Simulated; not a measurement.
# In on the Ge site in Ge₃N₄: how the atoms around it move

In on the Ge site in Ge₃N₄, a crystal with space group P6₃/m: charge state −1, in a supercell of 56 atoms. The atoms were relaxed with PBEsol.

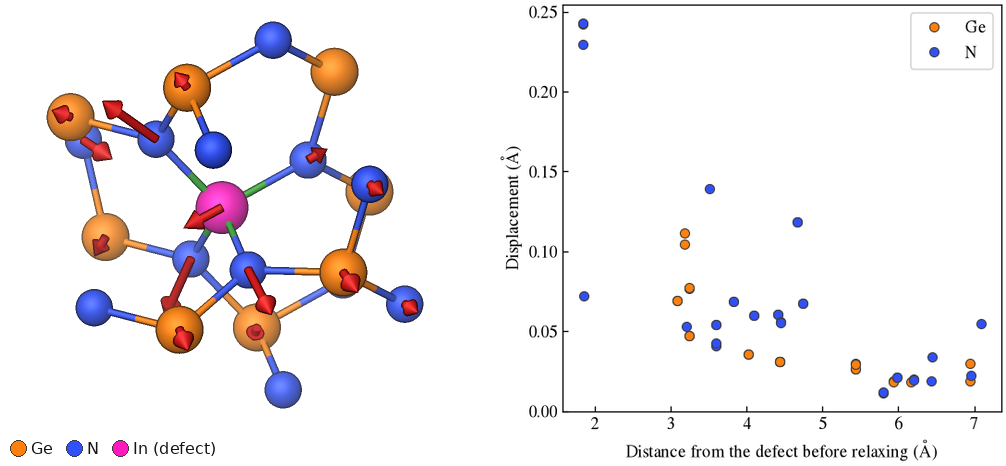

Left: the surroundings of the defect before relaxing, with arrows 6 times as long as the displacements. Right: how far each other atom moves.

The nearest neighbours of the In atom are four N. Their distance from it grows from 1.84 to 2.04 Å on average. In itself leaves the site's centre by 0.14 Å. The largest displacement of another atom is 0.24 Å; beyond 4.0 Å, half the shortest distance between a defect and its periodic image, no atom moves by more than 0.12 Å.

The run (relaxation of atoms, PBEsol, InGe23N32, 56 atoms, charge -1, k-mesh 1×1×1, cutoff 420 eV) took 50 s on 4 threads of Arm Neoverse V2, shared host.
